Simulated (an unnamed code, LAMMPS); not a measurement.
**Structural relaxation of free surface of ionic liquid triethylsulfonium formate with water, from a frame at 300 K (81 atoms)**

Aim: bring free surface of ionic liquid triethylsulfonium formate with water, from a frame at 300 K (81 atoms) to a nearby minimum of the energy and see what moves.

Main program and level: unnamed code; Kohn-Sham DFT, RPBE+D4, PAW (set soft_2), plane waves.

### 1. Starting point

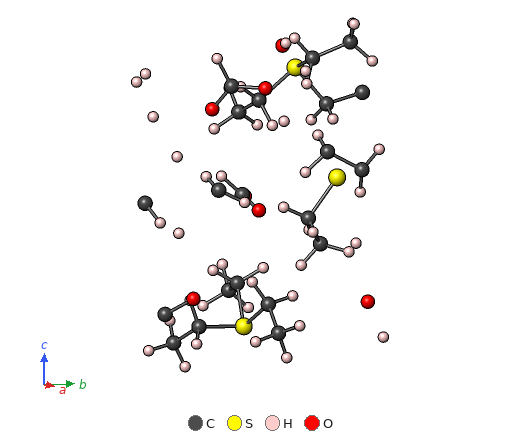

Start, viewed from the side, with the c axis up; carbon dark grey, sulfur yellow, hydrogen pink, oxygen red. Bonds to atoms that aren't drawn are left out. Some periodic images of atoms are drawn too.

The cell holds 81 atoms: 21 C, 3 S, 50 H and 7 O. Cell: a = 8.480 Å, b = 8.480 Å, c = 21.223 Å, α = 90.0°, β = 90.0°, γ = 90.0°. 3 triethylsulfonium, 3 formate, 1 H2O placed at random, at 1.05 g/cm³, as a film with 10 Å of vacuum; overlaps pushed apart, then 10 ps at 350 K with MMFF94 bonds, angles, torsions, charges and radii (Halgren, J. Comput. Chem. 17, 490 (1996)) in harmonic and 12-6 forms; SPC/E water (Berendsen, Grigera and Straatsma, J. Phys. Chem. 91, 6269 (1987)); charges of ions scaled by 0.8. Snapshot after 30 ps at 300 K and fixed volume. Vacuum lies along c.

Before any run, some limits are plain. The network of contacts between molecules at the start is that of the classical potential that made the cell. Sampling is at Γ alone, for a cell whose shortest periodic width is 8 Å.

### 2. The classical run that made the cell

A classical potential makes the cell.

This step: classical MD, MMFF94 bonds, angles, torsions, charges and radii (Halgren, J. Comput. Chem. 17, 490 (1996)) in harmonic and 12-6 forms; SPC/E water (Berendsen, Grigera and Straatsma, J. Phys. Chem. 91, 6269 (1987)); charges of ions scaled by 0.8 (LAMMPS 22 Jul 2025 - Update 4).

Contents of in.lmp:

```
# free surface of ionic liquid triethylsulfonium formate with water
units real
atom_style full
boundary p p p
bond_style harmonic
angle_style harmonic
dihedral_style opls
improper_style harmonic
special_bonds lj 0 0 0.5 coul 0 0 0.75
read_data data.lmp
neigh_modify delay 0 every 1 check yes one 4000
comm_modify cutoff 12.0
timestep 0.5
thermo_style custom step time temp pe press density
thermo_modify norm yes
# push overlapping molecules apart
pair_style soft 2.6
pair_coeff * * 0.0
variable a equal ramp(1,60)
fix ad all adapt 1 pair soft a * * v_a
velocity all create 350 229674 mom yes dist gaussian
fix lim all nve/limit 0.03
fix lan all langevin 350 350 50 229675 zero yes
thermo 1000
run 3000 post no
unfix ad
pair_style lj/cut/coul/long 7.6
pair_modify mix arithmetic
pair_coeff 1 1 0.0678 3.3680   # C
pair_coeff 2 2 0.2681 3.6400   # S
pair_coeff 3 3 0.0216 2.5400   # H
pair_coeff 4 4 0.0763 3.0960   # O
pair_coeff 5 5 0.0678 3.4070   # C
pair_coeff 6 6 0.1553 3.1660   # O
# [... 20 lines left out ...]
compute msd all msd com yes
thermo 7500
fix md all nvt temp 300 300 100
run 30000 post no
print "== T300: mean square displacement over the hold $(c_msd[4]:%.2f) A^2"
unfix md
uncompute msd
write_dump all custom T300.dump id type xs ys zs modify sort id
```

On the command line:

```bash
$ lmp -in in.lmp -log none -nocite
```

Numbers of over 12 decimals in the logs are rounded to 6 here.

The log of the run:

```text
LAMMPS (22 Jul 2025 - Update 4)
Reading data file ...
  orthogonal box = (0 0 0) to (8.48017 8.48017 21.22254)
  81 atoms
  orthogonal box = (0 0 0) to (8.48017 8.48017 21.22254)
  74 bonds
  127 angles
  135 dihedrals
  3 impropers
WARNING: Bond/angle/dihedral extent > half of periodic box length
   Step          Time           Temp          PotEng         Press         Density
         0   0              350            0.07919937     2080.8383      0.55577227
      1000   500            367.65458      1.3329998      3764.7901      0.55577227
      2000   1000           336.09826      0.9142172      2037.0255      0.55577227
      3000   1500           361.23291      1.0224225     -703.81639      0.55577227
WARNING: Bond/angle/dihedral extent > half of periodic box length
Loop for 3000 steps with 81 atoms
PPPM initialization ...
WARNING: System is not charge neutral, net charge = 3e-05
  G vector (1/distance) = 0.32155657
  grid = 5 5 10
  estimated relative force accuracy = 5.6193414e-05
WARNING: Bond/angle/dihedral extent > half of periodic box length
   Step          Time           Temp          PotEng         Press         Density
[... 18 lines left out ...]
Loop for 2000 steps with 81 atoms
WARNING: Bond/angle/dihedral extent > half of periodic box length
   Step          Time           Temp          PotEng         Press         Density
      2000   1000           349.5534      -0.7692569     -1674.3839      0.55577227
[... 5 lines left out ...]
WARNING: Bond/angle/dihedral extent > half of periodic box length
Loop for 10000 steps with 81 atoms
WARNING: Bond/angle/dihedral extent > half of periodic box length
   Step          Time           Temp          PotEng         Press         Density
[... 4 lines left out ...]
WARNING: Bond/angle/dihedral extent > half of periodic box length
Loop for 5000 steps with 81 atoms
WARNING: Bond/angle/dihedral extent > half of periodic box length
   Step          Time           Temp          PotEng         Press         Density
[... 2 lines left out ...]
     30000   29000          306.89396     -1.0027743      453.45199      0.55577227
     37500   36500          249.029       -1.2644186      2200.0932      0.55577227
     45000   44000          256.00821     -1.1557086      1487.5418      0.55577227
     47000   46000          322.36547     -0.97931572     4132.1017      0.55577227
WARNING: Bond/angle/dihedral extent > half of periodic box length
Loop for 30000 steps with 81 atoms
== T300: mean square displacement over the hold 12.81 A^2
```

The input also reads data.lmp (atoms, bonds and types; not printed here).

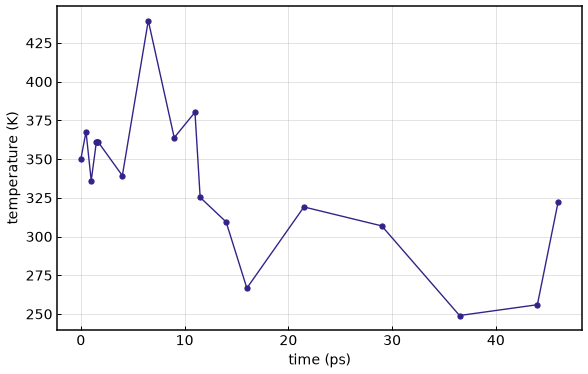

Temperature, plotted against time.

### 3. Single point at the start

A single point comes first, to see the forces before anything moves.

Contents of input.yaml:

```yaml
crystal:
  lattice:
    - [8.48017, 0.0, 0.0]
    - [0.0, 8.48017, 0.0]
    - [0.0, 0.0, 21.22254]
  atoms:
    - { symbol: C, position: [0.91769, 0.71705, 0.52535] }
    - { symbol: C, position: [0.90437, 0.87147, 0.49312] }
    - { symbol: S, position: [0.10027, 0.92839, 0.46122] }
    - { symbol: C, position: [0.10141, 0.80144, 0.39138] }
    - { symbol: C, position: [0.2416, 0.82568, 0.35022] }
    - { symbol: C, position: [0.02114, 0.09886, 0.41859] }
    - { symbol: C, position: [0.97539, 0.22583, 0.46254] }
    - { symbol: H, position: [0.01749, 0.71174, 0.55719] }
    - { symbol: H, position: [0.80279, 0.69856, 0.55137] }
    - { symbol: H, position: [0.91827, 0.61965, 0.49024] }
    - { symbol: H, position: [0.83091, 0.8791, 0.45296] }
    - { symbol: H, position: [0.85725, 0.95717, 0.52695] }
    - { symbol: H, position: [0.99591, 0.8263, 0.36866] }
    - { symbol: H, position: [0.11598, 0.68933, 0.4111] }
    - { symbol: H, position: [0.33872, 0.77248, 0.373] }
    - { symbol: H, position: [0.27809, 0.94377, 0.33659] }
    - { symbol: H, position: [0.22799, 0.74363, 0.3135] }
    - { symbol: H, position: [0.11252, 0.14645, 0.38659] }
    - { symbol: H, position: [0.92833, 0.05974, 0.38774] }
    - { symbol: H, position: [0.96943, 0.34139, 0.44065] }
    - { symbol: H, position: [0.07248, 0.22931, 0.49949] }
    - { symbol: H, position: [0.85598, 0.1952, 0.48324] }
    - { symbol: C, position: [0.22817, 0.42452, 0.27155] }
    - { symbol: C, position: [0.40273, 0.42527, 0.28776] }
    - { symbol: S, position: [0.51281, 0.4318, 0.21587] }
    - { symbol: C, position: [0.56986, 0.22271, 0.21748] }
    - { symbol: C, position: [0.43488, 0.1388, 0.18673] }
    - { symbol: C, position: [0.69686, 0.50186, 0.25781] }
    - { symbol: C, position: [0.83013, 0.51939, 0.21088] }
    - { symbol: H, position: [0.14768, 0.41312, 0.31468] }
    - { symbol: H, position: [0.19369, 0.31798, 0.24476] }
    - { symbol: H, position: [0.18453, 0.52018, 0.24039] }
    - { symbol: H, position: [0.43034, 0.31362, 0.31115] }
    - { symbol: H, position: [0.41867, 0.53709, 0.31428] }
    - { symbol: H, position: [0.67808, 0.18986, 0.19028] }
    - { symbol: H, position: [0.58776, 0.1797, 0.26335] }
    - { symbol: H, position: [0.47053, 0.02177, 0.17472] }
    - { symbol: H, position: [0.34099, 0.1415, 0.22292] }
    - { symbol: H, position: [0.40561, 0.19556, 0.14483] }
    - { symbol: H, position: [0.6462, 0.61946, 0.2705] }
    - { symbol: H, position: [0.7157, 0.42718, 0.2971] }
    - { symbol: H, position: [0.8819, 0.40791, 0.19763] }
    - { symbol: H, position: [0.79216, 0.56357, 0.16753] }
    - { symbol: H, position: [0.92116, 0.59386, 0.22534] }
    - { symbol: C, position: [0.35051, 0.98804, 0.61347] }
    - { symbol: C, position: [0.38292, 0.82312, 0.59525] }
    - { symbol: S, position: [0.39243, 0.68394, 0.65896] }
    - { symbol: C, position: [0.4321, 0.51556, 0.60417] }
    - { symbol: C, position: [0.27943, 0.45804, 0.5804] }
    - { symbol: C, position: [0.60399, 0.71572, 0.67968] }
    - { symbol: C, position: [0.62553, 0.87774, 0.70755] }
    - { symbol: H, position: [0.37973, 0.06026, 0.57635] }
    - { symbol: H, position: [0.43437, 0.01513, 0.65182] }
    - { symbol: H, position: [0.2318, 0.01778, 0.6332] }
    - { symbol: H, position: [0.27973, 0.77761, 0.56566] }
    - { symbol: H, position: [0.48553, 0.83034, 0.57135] }
    - { symbol: H, position: [0.51432, 0.55755, 0.5623] }
    - { symbol: H, position: [0.49446, 0.42218, 0.62906] }
    - { symbol: H, position: [0.19898, 0.43288, 0.62035] }
    - { symbol: H, position: [0.21981, 0.55215, 0.55652] }
    - { symbol: H, position: [0.2817, 0.34926, 0.55192] }
    - { symbol: H, position: [0.6757, 0.67599, 0.63735] }
    - { symbol: H, position: [0.6287, 0.63178, 0.71512] }
    - { symbol: H, position: [0.72886, 0.8731, 0.74063] }
    - { symbol: H, position: [0.52609, 0.90932, 0.73709] }
    - { symbol: H, position: [0.63923, 0.97193, 0.67431] }
    - { symbol: O, position: [0.76402, 0.92663, 0.26176] }
    - { symbol: C, position: [0.88222, 0.00895, 0.24691] }
    - { symbol: O, position: [0.95795, 0.11805, 0.27489] }
    - { symbol: H, position: [0.94962, 0.95656, 0.20483] }
    - { symbol: O, position: [0.88351, 0.4505, 0.63517] }
    - { symbol: C, position: [0.81639, 0.31569, 0.63801] }
    - { symbol: O, position: [0.73547, 0.24698, 0.5967] }
    - { symbol: H, position: [0.84474, 0.24613, 0.68663] }
    - { symbol: O, position: [0.58813, 0.48291, 0.41758] }
    - { symbol: C, position: [0.45985, 0.43646, 0.44198] }
    - { symbol: O, position: [0.31701, 0.47685, 0.43569] }
    - { symbol: H, position: [0.48448, 0.33952, 0.47506] }
    - { symbol: O, position: [0.01713, 0.7049, 0.68797] }
    - { symbol: H, position: [0.1334, 0.69512, 0.69478] }
    - { symbol: H, position: [0.97705, 0.60806, 0.66637] }
kpoints:
  mp_grid: { grid: [1, 1, 1] }
hamiltonian:
  xc: rpbe
  dispersion: d4
scf:
  occupations: { method: fermi_dirac, width: 0.05 }
output:
  forces: true
  populations: true
  dos:
    method: { smearing: { sigma: 0.1 } }
    de: 0.1
    projected: { site_lists: { C: [C], H: [H], O: [O], S: [S] } }
  eigenvalues: true
```

On the command line:

```bash
$ dft run input.yaml --threads 4 --pin off --max-ram 8192MiB --backend cpu --events-out ev --progress --plain --runs-dir out
```

The log of the run:

```text
Engine: dft, x86_64-unknown-linux-gnu
Pseudopotentials: kind: paw
Pseudopotential: C, paw, valence charge 4, recommended cutoff 420 eV (normal), C.paw
Pseudopotential: S, paw, valence charge 6, recommended cutoff 420 eV (normal), S.paw
Pseudopotential: H, paw, valence charge 1, recommended cutoff 420 eV (normal), H.paw
Pseudopotential: O, paw, valence charge 6, recommended cutoff 420 eV (normal), O.paw
[... 5 lines on functional and potentials left out ...]
Crystal: 81 atoms, lattice volume = 1526.183 Å³
Basis set: ecut = 420 eV, 29823 PW (Γ), exchange–correlation on 120×120×288 points (8 copies of the dense FFT grid, shifted against one another)
Bands: 178, of which v1, the nominal top of the filled ones, is band 97 counted from 1 (96 counted from 0)
Symmetry: 1 space group operations
Space group: P1 (ITA 1), of the structure as read, at distance tolerance 1.2e-4 Å
k-points: 1
[... 12 lines on functional and potentials left out ...]
Initial density: superposition of atomic densities (neutral atoms: chi_scale 0, normalization atom), corrected by the library's trained network
Initial wavefunctions: pseudopotential atomic-orbital guess
Functional: x = rpbe, c = pbe(β = 0.066725)
SCF iter   1: F=—  HF=-12809.160248 eV  |F-HF|=—  |Δ(HF+E_count)|=         —  Δρ=6.23e-3  dr2=1.23e0  ethr=1.77e-3  ⟨swp⟩=5.0  Hψ=771  notcnv=0  defer=60
preconditioner: auto → Resta (q_TF=auto, 1.935 Å⁻¹)  ε∞=1.9  [insulator: Δε(μ)=3.051 eV  Ē_g=13.489 eV  σ=0.050 eV  W_gap=1.00  n_scr=200 (ndim 8)  ℏωp=12.8 eV  f_vac=0.505  D(μ)=0.00/eV (n_scr^D=0)  ε∞_Penn≈1.9  vacuum switching on, ρ_ref=1.3e-2 e/Å³]
SCF iter   2: F=—  HF=-12808.766876 eV  |F-HF|=—  |Δ(HF+E_count)|=   3.93e-1  Δρ=3.72e-3  dr2=1.90e-1  ethr=6.36e-4  ⟨swp⟩=2.0  Hψ=302  notcnv=0  defer=73
SCF iter   3: F=—  HF=-12808.728979 eV  |F-HF|=—  |Δ(HF+E_count)|=   3.79e-2  Δρ=1.80e-3  dr2=5.91e-2  ethr=9.80e-5  ⟨swp⟩=2.0  Hψ=310  notcnv=0  defer=73
SCF iter   4: F=—  HF=-12808.720552 eV  |F-HF|=—  |Δ(HF+E_count)|=   8.43e-3  Δρ=1.02e-3  dr2=1.46e-2  ethr=3.05e-5  ⟨swp⟩=2.0  Hψ=210  notcnv=0  defer=73
SCF iter   5: F=—  HF=-12808.718729 eV  |F-HF|=—  |Δ(HF+E_count)|=   1.82e-3  Δρ=3.60e-4  dr2=1.50e-3  ethr=7.54e-6  ⟨swp⟩=2.0  Hψ=310  notcnv=0  defer=73
SCF iter   6: F=—  HF=-12808.718600 eV  |F-HF|=—  |Δ(HF+E_count)|=   1.29e-4  Δρ=1.09e-4  dr2=1.10e-4  ethr=7.73e-7  ⟨swp⟩=2.0  Hψ=201  notcnv=0  defer=73
SCF iter   7: F=—  HF=-12808.718651 eV  |F-HF|=—  |Δ(HF+E_count)|=   5.08e-5  Δρ=3.78e-5  dr2=1.79e-5  ethr=5.68e-8  ⟨swp⟩=2.0  Hψ=168  notcnv=0  defer=73
SCF iter   8: F=—  HF=-12808.718786 eV  |F-HF|=—  |Δ(HF+E_count)|=   1.35e-4  Δρ=1.59e-5  dr2=3.10e-6  ethr=9.23e-9  ⟨swp⟩=2.0  Hψ=202  notcnv=0  defer=73
SCF iter   9: F=—  HF=-12808.718787 eV  |F-HF|=—  |Δ(HF+E_count)|=   7.06e-7  Δρ=5.95e-6  dr2=3.95e-7  ethr=1.60e-9  ⟨swp⟩=2.0  Hψ=202  notcnv=0  defer=73
SCF iter  10: F=-12808.718787 eV  HF=-12808.718787 eV  |F-HF|=3.86e-8  |Δ(HF+E_count)|=   2.33e-7  Δρ=1.65e-6  dr2=2.75e-8  ethr=5.15e-11  ⟨swp⟩=18.0  Hψ=1312  notcnv=0
SCF 1 converged in 10 iterations: F = -12808.718787 eV  dr2 = 2.75e-8
  greatest PAW one-centre occupation: 0.875 electrons in one spin orbital (limit 2), on the O atom at site 72 (counted from 0), in its partial waves of l = 0
SCF converged after 10 iterations
Free energy (F): -12808.718787 eV
Harris-Foulkes:  -12808.718787 eV  (|F-HF|=3.86e-8)
Internal energy: -12808.718787 eV  (E = F + TS)
E sigma→0 (E₀):  -12808.718787 eV
Entropy (-TS):   -0.000000 eV (-0.000 meV/atom)
Fermi energy:    -0.435367 eV
--- Per-component energies (eV) ---
  E_band       = -1845.946289
  E_kinetic    = 4164.238836
  E_local      = -41740.314674  (includes V_loc(G=0)·N_el)
  E_nonlocal   = 1060.453480
  E_hartree    = 18929.071288
  E_xc         = -2281.718874
  E_vxc        = -2757.158633  (∫ρ·V_xc dr)
  E_paw        = -5066.759900  (= ΣΔE_a)
  E_vpaw       = -431.264267  (= ΣTr[D̂ρ^β])
  E_aug_tail   = -0.052134  (compensation charges beyond the density's cutoff)
  E_ewald      = 12135.477153
  E_disp       = -8.546846  (pairwise vdW)
  E_core_change = -0.567116  (= ΣΔE_core)
  E_smearing   = -0.000000  (= −TS)
  E_closure    = 0.000000  (closes the sum)
  Σ components = -12808.718787   (vs F -12808.718787, Δ=0.00e0)
--- Forces (eV/Å), atoms counted from 1 ---
  atom   1  C     -1.76233989    -1.58480045    -0.45110504
  atom   2  C      0.94747992     0.64235970     0.97526994
  atom   3  S     -1.22715454     0.86147026    -0.76427546
  atom   4  C      1.39476159     1.01633034     1.01206212
  atom   5  C      0.69093565     0.64643205     0.70885530
  atom   6  C      1.48128911     0.84810357    -1.11932016
  atom   7  C     -0.57968414    -0.28388957     2.30572845
  atom   8  H     -0.05860755    -0.14400383     0.32716818
  atom   9  H      1.10430264    -0.03418013    -0.18623805
  atom  10  H      0.33546554     0.16692798     0.50189361
  atom  11  H     -0.90008673    -0.34322921    -1.12539182
  atom  12  H      0.69220574     0.58997003    -0.08481525
  atom  13  H     -2.00629352     0.07491289    -0.86135912
  atom  14  H     -0.34681738    -1.97074275     0.50344651
[...]
atom  80  H     -1.60382072    -0.25279270    -0.19696861
  atom  81  H      0.31119875    -0.14755424     0.38131271
  max |Σ_I F_I| component: 5.78e-5 eV/Å
--- Band table (eV) ---
  k-point 0: bands = ["-22.0274", "-21.6396", "-21.4658", "-21.4037", [... 162 levels ...], "6.6500", "6.7298", "6.7793", "6.7921", "6.8596", "6.9209", "6.9817", "7.0432", "7.1341", "7.1757", "7.2499", "7.2897"]
--- Löwdin populations: 81 sites ---
  site symbol       q [e]
     0      C      4.4041
     1      C      4.3305
     2      S      5.2786
[...]
80      H      0.6123
  spilling = 0.015361 (of n_electrons = 194.000000)
```

Run time: 12 s. Hardware: 4 threads of AMD EPYC 7R43, shared host; peak memory 1.3 GiB.

The column dr2 measures how far the density is from self-consistency, as an energy; F and HF (Harris–Foulkes) agree once it is small.

Numbers from this run:

```
free energy                                      : -12808.7188 eV
free energy per atom                             : -158.1323 eV/atom
SCF cycles                                       : 10
r.m.s. force component                           : 1.001 eV/Å
longest force                                    : 4.944 eV/Å
Fermi energy                                     : -0.4354 eV
gap (highest filled to lowest empty level) : 1.619 eV
spilling of the projection                       : 0.01536
```

The r.m.s. force component of 1.0 eV/Å sets the starting point.

Neighbours are counted within 1.34 Å (H-C), 1.21 Å (H-O), 1.85 Å (C-C), 1.68 Å (C-O), 2.21 Å (C-S).

Length of the force by element and coordination:

| element | coordination | atoms | mean length of the force (eV/Å) | spread | least | most |
| --- | --- | --- | --- | --- | --- | --- |
| C | all | 21 | 2.22 | 0.924 | 0.798 | 4.94 |
| C | 3 | 3 | 1.43 | 0.544 | 0.798 | 2.13 |
| C | 4 | 18 | 2.35 | 0.909 | 1.13 | 4.94 |
| H | all | 50 | 1.22 | 0.681 | 0.229 | 3.70 |
| O | all | 7 | 0.842 | 0.216 | 0.558 | 1.07 |
| O | 1 | 6 | 0.804 | 0.210 | 0.558 | 1.07 |
| O | 2 | 1 | 1.07 | 0 | 1.07 | 1.07 |
| S | all | 3 | 2.47 | 0.592 | 1.68 | 3.11 |

(Continued in part 2 of 3.)

[Logs are printed without paths, hosts, clocks, repeated set-up lines and the standing remarks that a program may print on its own settings, such as how far it seeks lower states.]

[Hosts, paths, dates, database ids (printed as entryN), source tags and the programs' standing remarks are cut or masked in the printed files.]

[The MMFF94 radii named for the starting cell were scaled by 0.96; in molecules described by MMFF94, hydrogen bound to N, O or S took a small fixed 12-6 site in their place.]
